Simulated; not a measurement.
# Relaxation around N on the O site in KSbO₃

N on the O site in KSbO₃, a crystal with space group R3̄: neutral, in a supercell of 40 atoms whose total spin moment was set to 1 μB. The atoms were relaxed with PBEsol.

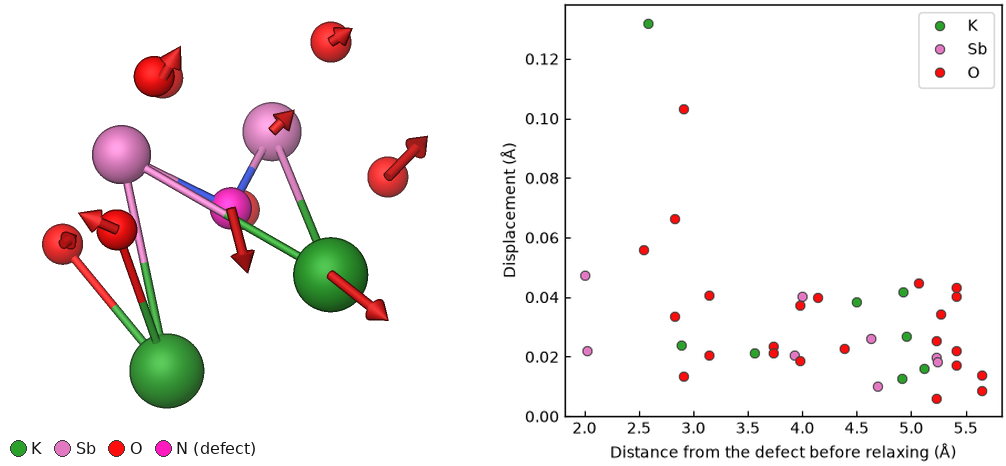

Left: the surroundings of the defect before relaxing, with arrows 11 times as long as the displacements. Right: how far each other atom moves.

The nearest neighbours of the N atom are two Sb. Their distance from it grows from 2.01 to 2.09 Å on average. N itself leaves the site's centre by 0.12 Å. The largest displacement of another atom is 0.13 Å; beyond 3.4 Å, half the shortest distance between a defect and its periodic image, no atom moves by more than 0.05 Å.

Cost of the run (relaxation of atoms, PBEsol, spin-polarised, K8Sb8NO23, 40 atoms, k-mesh 1×1×1, cutoff 420 eV): 2.3 min of wall time on 2 threads of Arm Neoverse V1, shared host.
